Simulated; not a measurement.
# P2 (diphosphorus): CCSD/def2-TZVPPD

Aim: the vertical ionisation energy of P2 (diphosphorus) at CCSD/def2-TZVPPD, from 2 runs. 

Program for the calculation: unnamed code.

16 further runs of the same task are left out: 16 set aside as unsound or not needed.

**Experimental background.**

From NIST CCCBDB, for the gas: vertical ionisation energy 10.62 eV.

The results are compared with them further down.

## (1) The molecule

P2: 2 atoms, total charge 0, spin state singlet. SMILES: `P#P`. Geometry: the measured bond length.

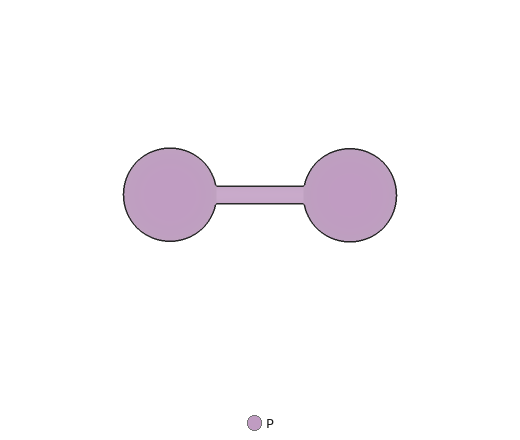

The structure, seen from a chosen angle (phosphorus pink).

## (2) A single-point energy at CCSD/def2-TZVPPD

Contents of in.yaml:

```yaml
basis:
  gaussian: {orbitals: def2-TZVPPD.json}
crystal:
  periodic: [false, false, false]
  atoms:
    - {symbol: P, position_ang: [0.000000, 0.000000, 0.000000]}
    - {symbol: P, position_ang: [0.000000, 0.000000, 1.893400]}
correlation: {method: ccsd, frozen_orbitals: {P: 5}}
accuracy: high
scf: {omitted_lower_state_checks: [cluster_reference, increment]}
```

The basis set def2-TZVPPD is read from a file made from the Basis Set Exchange's data (not shown).

Command:

```
dft run in.yaml --threads 1 --pin off --max-ram 3480MiB --events-out events.jsonl --progress --plain --runs-dir runs
```

The program printed, cut to the lines that bear on the results:

```text
Warning: RAYON_NUM_THREADS=1 ignored (pool sized by the plan → 1); use --threads N
Functional definition: HF
  name "HF"
[...]
1257 factors; integrals over basis functions are off by at most 3.3e-9 eV
[...]
mean field -18544.04606733 eV, -681.4811233686 hartree, gradient 2.7e-8 eV, S^2 0.000000; 0 other end points of the search recorded, 0 dependent functions left out; unrestricted orbitals would lower it
10 core orbitals not correlated: weight in the atoms' cores, before any rotation towards them, 1.000 or more for the frozen orbitals, at most 0.000 for the correlated occupied ones
reference -18544.04606733 eV, -681.4811233686 hartree; 5, 5 occupied and 81, 81 virtual orbitals, 1257 factors
second order -7.62425042 eV of doubles, -0.00000000 eV of singles
cycle   1  -7.69128088 eV  change   -6.7e-2 eV  update   9.6e-2
[...]
cycle  23  -8.07925501 eV  change  -2.6e-10 eV  update  3.0e-10
Total energy: -18552.12532234 eV, -681.7780305139 hartree
Checks for a lower state left out: cluster_reference, increment
```

It took 3.9 s on 1 thread of Intel Xeon Platinum 8488C (Sapphire Rapids), shared host; peak memory 0.43 GiB.

## (3) The doublet cation at the same level

Contents of input.yaml:

```yaml
crystal:
  periodic: [false, false, false]
  atoms:
    - {symbol: P, position_ang: [0.000000, 0.000000, 0.000000]}
    - {symbol: P, position_ang: [0.000000, 0.000000, 1.893400]}
basis:
  gaussian: {orbitals: def2-TZVPPD.json}
total_charge: 1
magnetization: {spin_polarized: true, initial_magnetization: 1}
correlation: {method: ccsd, frozen_orbitals: {P: 5}}
accuracy: high
scf: {omitted_lower_state_checks: [cluster_reference, increment]}
```

The basis set def2-TZVPPD is read from a file made from the Basis Set Exchange's data (not shown).

Command:

```
dft run input.yaml --threads 1 --pin off --max-ram 3480MiB --events-out events.jsonl --progress --plain --runs-dir runs
```

The program printed, cut to the lines that bear on the results:

```text
Warning: RAYON_NUM_THREADS=1 ignored (pool sized by the plan → 1); use --threads N
[... 2 set-up lines as earlier in the session ...]
[...]
1257 factors; integrals over basis functions are off by at most 3.3e-9 eV
[...]
mean field -18534.88390401 eV, -681.1444200768 hartree, gradient 2.8e-8 eV, S^2 0.964984; 16 other end points of the search recorded, 0 dependent functions left out
10 core orbitals not correlated: weight in the atoms' cores, before any rotation towards them, 1.000 or more for the frozen orbitals, at most 0.000 for the correlated occupied ones
reference -18534.88390401 eV, -681.1444200768 hartree; 5, 4 occupied and 81, 82 virtual orbitals, 1257 factors
second order -5.76805145 eV of doubles, -0.00000000 eV of singles
cycle   1  -6.35291702 eV  change   -5.8e-1 eV  update   9.4e-2
[...]
cycle  26  -6.85585443 eV  change  -8.8e-10 eV  update  4.2e-10
Total energy: -18541.73975844 eV, -681.3963680801 hartree
Checks for a lower state left out: cluster_reference, increment
```

Run time: 19 s. Hardware: 1 thread of Intel Xeon Platinum 8488C (Sapphire Rapids), shared host; peak memory 0.68 GiB.

## (4) Results

At CCSD/def2-TZVPPD, 10 core orbitals frozen:

| quantity | value |
| --- | --- |
| singlet P2: total energy | -681.77803 Eh |
| singlet P2: correlation energy (10 core orbitals frozen) | -296.9 mEh |
| singlet P2: T1 diagnostic | 0.017 |
| doublet cation: total energy | -681.39637 Eh |
| doublet cation: correlation energy (10 core orbitals frozen) | -251.9 mEh |
| doublet cation: ⟨S²⟩ of the reference determinant | 0.965 |
| doublet cation: T1 diagnostic | 0.060 |
| vertical ionisation energy (to the doublet cation) | 10.386 eV |

Removing an electron at fixed nuclei costs 10.39 eV (239 kcal/mol). The measured vertical value is 10.62 eV (NIST CCCBDB): this level is 0.23 eV (2.2 %) too low. The restricted solution (singlet P2) is unstable to spin breaking: an unrestricted one lies lower. ⟨S²⟩ (doublet cation) is 0.96 where a pure doublet has 0.75: the reference is spin-contaminated. The T1 diagnostic (doublet cation) of 0.060 is above the customary mark for such species, so a single reference may not serve.
